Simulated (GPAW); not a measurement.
# SnS (Pnma): dielectric function

What do local fields and a kernel do to the response of SnS (Pnma)?

Method: PBE and many-body steps on it, plane waves, in GPAW 26.7.0.

### 1. The structure

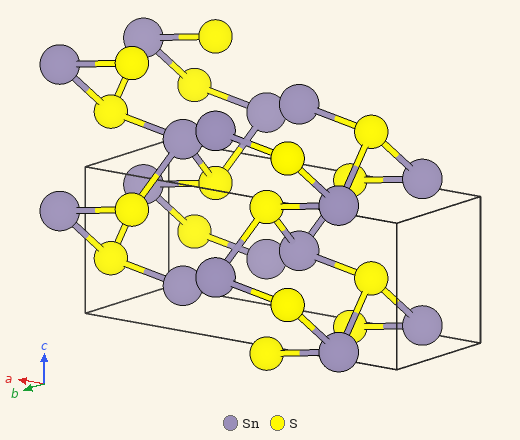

Start, viewed from a free direction; tin purple, sulfur yellow. 1×2×2 cells are drawn.

Structure file:

```
Sn S
1.0
    11.20000    0.00000    0.00000
     0.00000    3.98700    0.00000
     0.00000    0.00000    4.33400
Sn S
4 4
Direct
  0.11940 0.25000 0.11980
  0.38060 0.75000 0.61980
  0.61940 0.25000 0.38020
  0.88060 0.75000 0.88020
  0.85080 0.25000 0.47930
  0.64920 0.75000 0.97930
  0.35080 0.25000 0.02070
  0.14920 0.75000 0.52070
```

The cell and positions come from the Crystallography Open Database and are kept as given unless a step says otherwise.

### 2. Empty states on the mesh, 4×6×6 mesh, 257 bands

This step: GPAW 26.7.0; DFT, PBE, plane waves, PAW.

The sums over transitions need many empty states on a uniform mesh; this step solves for them.

Input file run.py:

```python
import json
import numpy as np
from gpaw.mpi import world
from gpaw import GPAW

calc = GPAW('gs.gpw').fixed_density(kpts={'size': (4, 6, 6), 'gamma': True},
    nbands=299,
    convergence={'bands': 257},
    txt='nscf.txt')
calc.write('full.gpw', mode='all')
res = {}
kpts = calc.get_ibz_k_points()
res['kpts'] = kpts
res['eigenvalues'] = [calc.get_eigenvalues(kpt=k) for k in range(len(kpts))]
res['n_electrons'] = calc.get_number_of_electrons()

if world.rank == 0:
    with open('result.json', 'w') as f:
        json.dump(res, f, default=lambda x: x.tolist())
```

Launch:

```sh
$ mpirun -n 8 gpaw python run.py
```

Numbers of over 12 decimals in the logs are rounded to 6 here.

Output:

```text
Diagonalizing LCAO Hamiltonian
Converting LCAO to pw mode
convergence criteria:
- Maximum integral of absolute [eigenst]ate change: 4e-08 eV^2 / valence electron
maximum number of iterations: 100

SCF iterations
|iter     |     time |      energy | eigst |  dens |
|iter:   1|  |             | +3.95 |       |
|iter:   2|  |             | +2.75 |       |
|iter:   3|  |             | +1.67 |       |
[...]
|iter:  15|  |             | -6.84 |       |
|iter:  16|  |             | -7.20 |       |
|iter:  17|  |             | -7.53c|       |
SCF steps: 17
  __  _  _
 | _ |_)|_||  |
 |__||  | ||/\| - 26.7.0

Input parameters:
  mode=PW(ecut=450.000000),
  convergence={'bands': 257},
  gpts=array([56, 20, 24]),
  kpts=MonkhorstPack(size=(4, 6, 6), gamma=True),
  maxiter=100,
  nbands=299,
  occupations=Occupations(name='fermi-dirac', width=0.001, fixmagmom=False),
  parallel={},
  xc=XC(name='PBE')
# Writing to full.gpw (mode='all')
  [... matrices ...]

timing:  # [seconds]
  Total: 0.409  # ━━━━━━━━━━━━━━━━━━━━━━━━━━━━━━━━━━━━━━━━━━━━━━━━━━━━━━━━━━━
```

The job ended after 9.8 min (8 MPI ranks of Arm Neoverse V1, shared host; peak memory 3.7 GiB).

This step gave:

* gap: 0.8290 eV
* k of the valence top: 0.5, 0, 0.5
* k of the conduction bottom: 0, 0.3333, 0
* least direct gap: 0.9625 eV
* k points computed: 76
* lowest point of the top converged band, above the valence top: 53.4110 eV

On this mesh the gap is 0.829 eV.

### 3. RPA response

The response function is computed on a frequency grid, with local fields up to the given cutoff.

This step: linear response, RPA, on PBE, plane waves, PAW.

Input file run.py:

```python
import json
import numpy as np
from gpaw.mpi import world
from gpaw.response.df import DielectricFunction

df = DielectricFunction('full.gpw',
    ecut=50,
    nbands=257,
    eta=0.2,
    frequencies={'type': 'nonlinear', 'domega0': 0.05, 'omega2': 10.0},
    intraband=False,
    txt='df.txt')
res = {'optical': {}, 'eels': []}
for d in 'xyz':
    y0, y = df.get_dielectric_function(direction=d, xc='RPA', filename=None)
    res['optical'][d] = [y0.real, y0.imag, y.real, y.imag]
res['w'] = df.get_frequencies()
for q_c in [[0.25, 0, 0], [0.5, 0, 0], [0.75, 0, 0], [1.25, 0, 0]]:
    res['eels'].append(df.get_eels_spectrum(q_c=q_c, xc='RPA', filename=None))

if world.rank == 0:
    with open('result.json', 'w') as f:
        json.dump(res, f, default=lambda x: x.tolist())
```

Launch:

```sh
$ mpirun -n 8 gpaw python run.py
```

Output:

```text
Using integrator: PointIntegrator
NonLinearFrequencyDescriptor(from 0.000 to 77.361 eV, 369 points)
Nonperiodic BCs:  [False False False]
Using integrator: PointIntegrator
NonLinearFrequencyDescriptor(from 0.000 to 77.361 eV, 369 points)
Nonperiodic BCs:  [False False False]

Calculating chi0 body with:
    Ground state adapter containing:
    Number of spins: 1
    Number of kpoints: 144
    Number of irreducible kpoints: 76
    Number of completely occupied states: 40
    Number of partially occupied states: 40
    Occupied states memory: 16.40625 M / cpu

    Linear response parametrization:
    q_c: [0.0, 0.0, 0.0]
    Number of frequency points: 369
    Planewave cutoff: 50.0
    Number of bands: 257
    Number of planewaves: 161
    Broadening (eta): 0.2
    comm.size: 8
    kncomm.size: 8
    blockcomm.size: 1

    Memory estimate of potentially large arrays:
        chi0_wGG: 145.948013 M / cpu
Integrating chi0 body.

Symmetries of q_c:
    Direct symmetries (Uq -> q): 2
    Indirect symmetries (TUq -> q): 0
In total 2 allowed symmetries.

  [... matrices ...]
76 groups of equivalent kpoints. 47.222222% reduction.

Integral kind: spectral function

Calculating chi0 optical extensions with:
    Ground state adapter containing:
    Number of spins: 1
    Number of kpoints: 144
    Number of irreducible kpoints: 76
    Number of completely occupied states: 40
    Number of partially occupied states: 40
    Occupied states memory: 16.40625 M / cpu

    Linear response parametrization:
    Number of frequency points: 369
    Planewave cutoff: 50.0
    Number of bands: 257
    Number of planewaves: 161
    Broadening (eta): 0.2
Integrating chi0 head and wings.

Symmetries of q_c:
    Direct symmetries (Uq -> q): 2
    Indirect symmetries (TUq -> q): 0
In total 2 allowed symmetries.

  [... matrices ...]
76 groups of equivalent kpoints. 47.222222% reduction.

Integral kind: spectral function wings

Calculating chi0 body with:
    Ground state adapter containing:
    Number of spins: 1
    Number of kpoints: 144
    Number of irreducible kpoints: 76
    Number of completely occupied states: 40
    Number of partially occupied states: 40
    Occupied states memory: 16.40625 M / cpu

    Linear response parametrization:
    q_c: [0.25, 0.0, 0.0]
    Number of frequency points: 369
    Planewave cutoff: 50.0
    Number of bands: 257
    Number of planewaves: 165
    Broadening (eta): 0.2
    comm.size: 8
    kncomm.size: 8
    blockcomm.size: 1

    Memory estimate of potentially large arrays:
        chi0_wGG: 153.290176 M / cpu
Integrating chi0 body.

Symmetries of q_c:
    Direct symmetries (Uq -> q): 1
    Indirect symmetries (TUq -> q): 0
In total 1 allowed symmetries.

  [... matrices ...]
144 groups of equivalent kpoints. 0.0% reduction.

Integral kind: spectral function

[... 3 further calls ...]
```

It took 5 min on 8 MPI ranks; peak memory 6.4 GiB.

This step gave:

| Quantity | Value |
| --- | --- |
| ε at zero frequency | 14.87 |
| the same without local fields | 16.51 |

The static value is 14.87.

The ε₂ has structure finer than the step of the table below, so its rows give means over 2.5 eV, whole bins alone (the curve runs from 0 to 39.8 eV). Peaks (eV: height): xx, no local fields 1.80: 15.5, 3.60: 16.5; xx, local fields 1.80: 14.3; yy, no local fields 2.40: 23.6; yy, local fields 2.60: 21.0; zz, no local fields 3.20: 19.5.

RPA, broadening 0.2 eV. ε₂ against photon energy; means over each step:

| photon energy (eV) | xx, no local fields | xx, local fields | yy, no local fields | yy, local fields | zz, no local fields | zz, local fields |
| --- | --- | --- | --- | --- | --- | --- |
| 2.5 | 13.3 | 12.3 | 14.7 | 13.2 | 13.6 | 11.9 |
| 5.0 | 10.8 | 8.89 | 10.4 | 9.25 | 10.0 | 9.00 |
| 7.5 | 3.90 | 3.31 | 3.70 | 3.29 | 3.59 | 3.04 |
| 10.0 | 2.16 | 2.03 | 1.90 | 1.71 | 2.30 | 1.98 |
| 12.5 | 0.868 | 1.06 | 0.891 | 0.890 | 0.967 | 1.08 |
| 15.0 | 0.465 | 0.529 | 0.464 | 0.498 | 0.485 | 0.539 |
| 17.5 | 0.270 | 0.350 | 0.256 | 0.317 | 0.270 | 0.336 |
| 20.0 | 0.142 | 0.291 | 0.140 | 0.271 | 0.142 | 0.263 |
| 22.5 | 0.180 | 0.276 | 0.174 | 0.253 | 0.181 | 0.279 |
| 25.0 | 0.256 | 0.294 | 0.260 | 0.295 | 0.272 | 0.321 |
| 27.5 | 0.131 | 0.189 | 0.132 | 0.200 | 0.134 | 0.201 |
| 30.0 | 0.0894 | 0.129 | 0.0896 | 0.138 | 0.0865 | 0.125 |
| 32.5 | 0.0777 | 0.0945 | 0.0755 | 0.0907 | 0.0819 | 0.0980 |
| 35.0 | 0.0742 | 0.0744 | 0.0722 | 0.0735 | 0.0735 | 0.0754 |
| 37.5 | 0.0738 | 0.0690 | 0.0715 | 0.0658 | 0.0759 | 0.0702 |

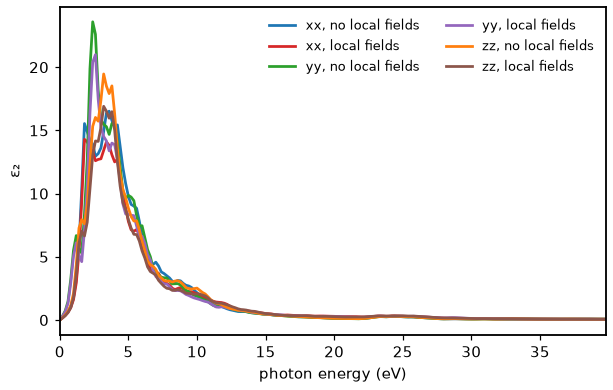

ε₂ against photon energy.

The loss function has structure finer than the step of the table below, so its rows give means over 5 eV, whole bins alone (the curve runs from 0 to 39.8 eV). Peaks (eV: height): xx 16.0: 2.61; yy 16.6: 2.60; zz 16.4: 2.63.

Optical limit, local fields. The loss function by energy loss; means over each step:

| energy loss (eV) | xx | yy | zz |
| --- | --- | --- | --- |
| 5 | 0.123 | 0.110 | 0.119 |
| 10 | 0.424 | 0.450 | 0.453 |
| 15 | 1.70 | 1.81 | 1.70 |
| 20 | 1.19 | 1.10 | 1.12 |
| 25 | 0.685 | 0.637 | 0.690 |
| 30 | 0.304 | 0.319 | 0.309 |
| 35 | 0.134 | 0.130 | 0.140 |

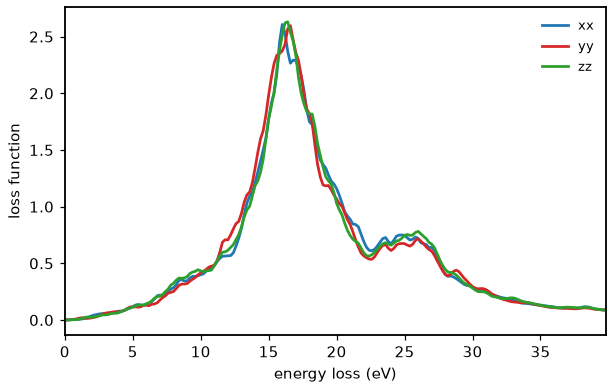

Loss function against energy loss.

RPA, local fields; q along the first reciprocal vector. The -Im 1/eps(q) by energy loss; read off at these points:

| energy loss (eV) | q = 0.140 1/A | q = 0.280 1/A | q = 0.421 1/A | q = 0.701 1/A |
| --- | --- | --- | --- | --- |
| 0.00 | 0 | 0 | 0 | 0 |
| 2.50 | 0.0401 | 0.0397 | 0.0395 | 0.0462 |
| 5.00 | 0.116 | 0.116 | 0.114 | 0.111 |
| 7.50 | 0.239 | 0.241 | 0.232 | 0.164 |
| 10.00 | 0.394 | 0.384 | 0.365 | 0.323 |
| 12.50 | 0.636 | 0.604 | 0.562 | 0.457 |
| 15.00 | 1.88 | 1.65 | 1.36 | 0.787 |
| 16.00 | 2.43 | 2.23 | 1.95 | 1.17 |
| 16.40 | 2.31 | 2.31 | 2.13 | 1.35 |
| 16.60 | 2.24 | 2.30 | 2.19 | 1.42 |
| 17.50 | 1.87 | 1.98 | 2.07 | 1.67 |
| 18.20 | 1.51 | 1.62 | 1.77 | 1.83 |
| 20.00 | 1.01 | 1.09 | 1.17 | 1.42 |
| 22.50 | 0.554 | 0.564 | 0.573 | 0.714 |
| 25.00 | 0.688 | 0.706 | 0.714 | 0.747 |
| 27.50 | 0.462 | 0.467 | 0.474 | 0.537 |
| 30.00 | 0.276 | 0.276 | 0.278 | 0.305 |
| 32.50 | 0.195 | 0.198 | 0.204 | 0.223 |
| 35.00 | 0.146 | 0.148 | 0.152 | 0.167 |
| 37.50 | 0.123 | 0.125 | 0.129 | 0.139 |

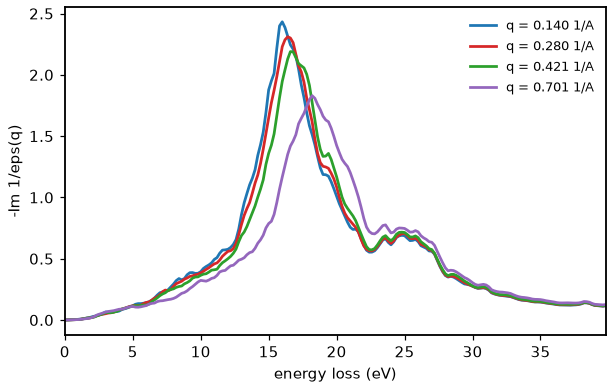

-Im 1/eps(q) against energy loss.

### 4. ALDA response

This step: linear response, ALDA, on PBE, plane waves, PAW.

run.py, as its differences from that of step 3:

```diff
@@ -14,7 +14,7 @@
 for d in 'xyz':
-    y0, y = df.get_dielectric_function(direction=d, xc='RPA', filename=None)
+    y0, y = df.get_dielectric_function(direction=d, xc='ALDA', filename=None)
     res['optical'][d] = [y0.real, y0.imag, y.real, y.imag]
 res['w'] = df.get_frequencies()
-for q_c in [[0.25, 0, 0], [0.5, 0, 0], [0.75, 0, 0], [1.25, 0, 0]]:
-    res['eels'].append(df.get_eels_spectrum(q_c=q_c, xc='RPA', filename=None))
+for q_c in [[0.75, 0, 0]]:
+    res['eels'].append(df.get_eels_spectrum(q_c=q_c, xc='ALDA', filename=None))
```

Launch:

```sh
$ mpirun -n 8 gpaw python run.py
```

Output:

```text
Using integrator: PointIntegrator
NonLinearFrequencyDescriptor(from 0.000 to 77.361 eV, 369 points)
Nonperiodic BCs:  [False False False]
Using integrator: PointIntegrator
NonLinearFrequencyDescriptor(from 0.000 to 77.361 eV, 369 points)
Nonperiodic BCs:  [False False False]

Calculating chi0 body with:
    Ground state adapter containing:
    Number of spins: 1
    Number of kpoints: 144
    Number of irreducible kpoints: 76
    Number of completely occupied states: 40
    Number of partially occupied states: 40
    Occupied states memory: 16.40625 M / cpu

    Linear response parametrization:
    q_c: [0.0, 0.0, 0.0]
    Number of frequency points: 369
    Planewave cutoff: 50.0
    Number of bands: 257
    Number of planewaves: 161
    Broadening (eta): 0.2
    comm.size: 8
    kncomm.size: 8
    blockcomm.size: 1

    Memory estimate of potentially large arrays:
        chi0_wGG: 145.948013 M / cpu
Integrating chi0 body.

Symmetries of q_c:
    Direct symmetries (Uq -> q): 2
    Indirect symmetries (TUq -> q): 0
In total 2 allowed symmetries.

  [... matrices ...]
76 groups of equivalent kpoints. 47.222222% reduction.

Integral kind: spectral function

Calculating chi0 optical extensions with:
    Ground state adapter containing:
    Number of spins: 1
    Number of kpoints: 144
    Number of irreducible kpoints: 76
    Number of completely occupied states: 40
    Number of partially occupied states: 40
    Occupied states memory: 16.40625 M / cpu

    Linear response parametrization:
    Number of frequency points: 369
    Planewave cutoff: 50.0
    Number of bands: 257
    Number of planewaves: 161
    Broadening (eta): 0.2
Integrating chi0 head and wings.

Symmetries of q_c:
    Direct symmetries (Uq -> q): 2
    Indirect symmetries (TUq -> q): 0
[...]
RSHE of atom 2
      (l,m)   max weight  avg weight  included
[...]
[... further lines of this kind ...]
      In total: 1.000000 of the surface norm square is covered on average
      In total: 1.000000 of the surface norm square could be covered on average

[...]
(4,-2)  0.00000000  0.00000000  yes
      (4,-1)  0.00000000  0.00000000  yes
[...]
[... further lines of this kind ...]
[...]
Calculating ALDA kernel
Calculating f(G)
    Calculating PAW corrections

[...]
Calculating ALDA kernel
Calculating f(G)
    Calculating PAW corrections

[...]
[... matrices ...]

Calculating chi0 body with:
    Ground state adapter containing:
    Number of spins: 1
    Number of kpoints: 144
    Number of irreducible kpoints: 76
    Number of completely occupied states: 40
    Number of partially occupied states: 40
    Occupied states memory: 16.40625 M / cpu

    Linear response parametrization:
    q_c: [0.75, 0.0, 0.0]
    Number of frequency points: 369
    Planewave cutoff: 50.0
    Number of bands: 257
    Number of planewaves: 165
    Broadening (eta): 0.2
    comm.size: 8
    kncomm.size: 8
    blockcomm.size: 1

    Memory estimate of potentially large arrays:
        chi0_wGG: 153.290176 M / cpu
Integrating chi0 body.

Symmetries of q_c:
    Direct symmetries (Uq -> q): 1
    Indirect symmetries (TUq -> q): 0
In total 1 allowed symmetries.

  [... matrices ...]
144 groups of equivalent kpoints. 0.0% reduction.

Integral kind: spectral function

Calculating ALDA kernel
Calculating f(G)
    Calculating PAW corrections

[...]
RSHE of atom 6
      (l,m)   max weight  avg weight  included
      In total: 1.000000 of the surface norm square is covered on average
      In total: 1.000000 of the surface norm square could be covered on average

    RSHE of atom 7
      (l,m)   max weight  avg weight  included
      In total: 1.000000 of the surface norm square is covered on average
      In total: 1.000000 of the surface norm square could be covered on average
```

It took 2.6 min on 8 MPI ranks; peak memory 6.4 GiB; 21 min of CPU time.

This step gave:

- ε at zero frequency: 15.49
- the same without local fields: 16.51

The static value is 15.49.

### 5. RPA response, local-field cutoff (4×6×6 mesh, 257 bands, screening to 15 eV, broadening 0.2 eV)

This step: linear response, RPA, on PBE, plane waves, PAW.

run.py, as its differences from that of step 4:

```diff
@@ -6,3 +6,3 @@
 df = DielectricFunction('full.gpw',
-    ecut=50,
+    ecut=15,
     nbands=257,
@@ -14,3 +14,3 @@
 for d in 'xyz':
-    y0, y = df.get_dielectric_function(direction=d, xc='ALDA', filename=None)
+    y0, y = df.get_dielectric_function(direction=d, xc='RPA', filename=None)
     res['optical'][d] = [y0.real, y0.imag, y.real, y.imag]
@@ -18,3 +18,3 @@
 for q_c in [[0.75, 0, 0]]:
-    res['eels'].append(df.get_eels_spectrum(q_c=q_c, xc='ALDA', filename=None))
+    res['eels'].append(df.get_eels_spectrum(q_c=q_c, xc='RPA', filename=None))
```

Launch:

```sh
$ mpirun -n 8 gpaw python run.py
```

Output:

```text
Using integrator: PointIntegrator
NonLinearFrequencyDescriptor(from 0.000 to 77.361 eV, 369 points)
Nonperiodic BCs:  [False False False]
Using integrator: PointIntegrator
NonLinearFrequencyDescriptor(from 0.000 to 77.361 eV, 369 points)
Nonperiodic BCs:  [False False False]

Calculating chi0 body with:
    Ground state adapter containing:
    Number of spins: 1
    Number of kpoints: 144
    Number of irreducible kpoints: 76
    Number of completely occupied states: 40
    Number of partially occupied states: 40
    Occupied states memory: 16.40625 M / cpu

    Linear response parametrization:
    q_c: [0.0, 0.0, 0.0]
    Number of frequency points: 369
    Planewave cutoff: 15.0
    Number of bands: 257
    Number of planewaves: 27
    Broadening (eta): 0.2
    comm.size: 8
    kncomm.size: 8
    blockcomm.size: 1

    Memory estimate of potentially large arrays:
        chi0_wGG: 4.104630 M / cpu
Integrating chi0 body.

Symmetries of q_c:
    Direct symmetries (Uq -> q): 2
    Indirect symmetries (TUq -> q): 0
In total 2 allowed symmetries.

  [... matrices ...]
76 groups of equivalent kpoints. 47.222222% reduction.

Integral kind: spectral function

Calculating chi0 optical extensions with:
    Ground state adapter containing:
    Number of spins: 1
    Number of kpoints: 144
    Number of irreducible kpoints: 76
    Number of completely occupied states: 40
    Number of partially occupied states: 40
    Occupied states memory: 16.40625 M / cpu

    Linear response parametrization:
    Number of frequency points: 369
    Planewave cutoff: 15.0
    Number of bands: 257
    Number of planewaves: 27
    Broadening (eta): 0.2
Integrating chi0 head and wings.

Symmetries of q_c:
    Direct symmetries (Uq -> q): 2
    Indirect symmetries (TUq -> q): 0
In total 2 allowed symmetries.

  [... matrices ...]
76 groups of equivalent kpoints. 47.222222% reduction.

Integral kind: spectral function wings

Calculating chi0 body with:
    Ground state adapter containing:
    Number of spins: 1
    Number of kpoints: 144
    Number of irreducible kpoints: 76
    Number of completely occupied states: 40
    Number of partially occupied states: 40
    Occupied states memory: 16.40625 M / cpu

    Linear response parametrization:
    q_c: [0.75, 0.0, 0.0]
    Number of frequency points: 369
    Planewave cutoff: 15.0
    Number of bands: 257
    Number of planewaves: 25
    Broadening (eta): 0.2
    comm.size: 8
    kncomm.size: 8
    blockcomm.size: 1

    Memory estimate of potentially large arrays:
        chi0_wGG: 3.519058 M / cpu
Integrating chi0 body.

Symmetries of q_c:
    Direct symmetries (Uq -> q): 1
    Indirect symmetries (TUq -> q): 0
In total 1 allowed symmetries.

  [... matrices ...]
144 groups of equivalent kpoints. 0.0% reduction.

Integral kind: spectral function
```

Elapsed: 2.2 min, on 8 MPI ranks; peak memory 4 GiB; 17 min of CPU time.

Numbers from this step:

```
ε at zero frequency           : 16.19
the same without local fields : 16.51
```

The static value is 16.19.

The ε₂ has structure finer than the step of the table below, so its rows give means over 2.5 eV, whole bins alone (the curve runs from 0 to 39.8 eV). Peaks (eV: height): xx, no local fields 1.80: 15.5, 3.60: 16.5; xx, local fields 3.40: 15.6; yy, no local fields 2.40: 23.6; yy, local fields 2.40: 24.1; zz, no local fields 3.20: 19.5.

RPA, broadening 0.2 eV. The ε₂ by photon energy; means over each step:

| photon energy (eV) | xx, no local fields | xx, local fields | yy, no local fields | yy, local fields | zz, no local fields | zz, local fields |
| --- | --- | --- | --- | --- | --- | --- |
| 2.5 | 13.3 | 13.4 | 14.7 | 14.9 | 13.6 | 13.0 |
| 5.0 | 10.8 | 9.65 | 10.4 | 9.94 | 10.0 | 9.76 |
| 7.5 | 3.90 | 3.73 | 3.70 | 3.73 | 3.59 | 3.56 |
| 10.0 | 2.16 | 2.28 | 1.90 | 1.87 | 2.30 | 2.27 |
| 12.5 | 0.868 | 0.991 | 0.891 | 0.853 | 0.967 | 1.00 |
| 15.0 | 0.465 | 0.509 | 0.464 | 0.468 | 0.485 | 0.494 |
| 17.5 | 0.270 | 0.336 | 0.256 | 0.306 | 0.270 | 0.311 |
| 20.0 | 0.142 | 0.239 | 0.140 | 0.245 | 0.142 | 0.214 |
| 22.5 | 0.180 | 0.230 | 0.174 | 0.238 | 0.181 | 0.241 |
| 25.0 | 0.256 | 0.239 | 0.260 | 0.246 | 0.272 | 0.253 |
| 27.5 | 0.131 | 0.128 | 0.132 | 0.133 | 0.134 | 0.126 |
| 30.0 | 0.0894 | 0.0850 | 0.0896 | 0.0834 | 0.0865 | 0.0799 |
| 32.5 | 0.0777 | 0.0706 | 0.0755 | 0.0645 | 0.0819 | 0.0738 |
| 35.0 | 0.0742 | 0.0662 | 0.0722 | 0.0607 | 0.0735 | 0.0655 |
| 37.5 | 0.0738 | 0.0650 | 0.0715 | 0.0592 | 0.0759 | 0.0666 |

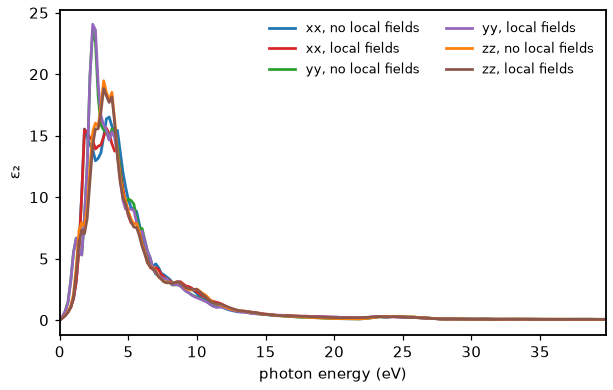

ε₂ against photon energy.

(Continued in part 2 of 2.)

[Paths, hosts, dates, memory and timing lines, banners, echoed tables and standing remarks are left out of the program output.]

[Logs are printed without paths, hosts, clocks, repeated set-up lines and the standing remarks that a program may print on its own settings, such as how far it seeks lower states.]

[Runs of the session that timed out or met a known fault of the program may be left out.]

[Hosts, paths, dates, database ids (printed as entryN), source tags and the programs' standing remarks are cut or masked in the printed files.]
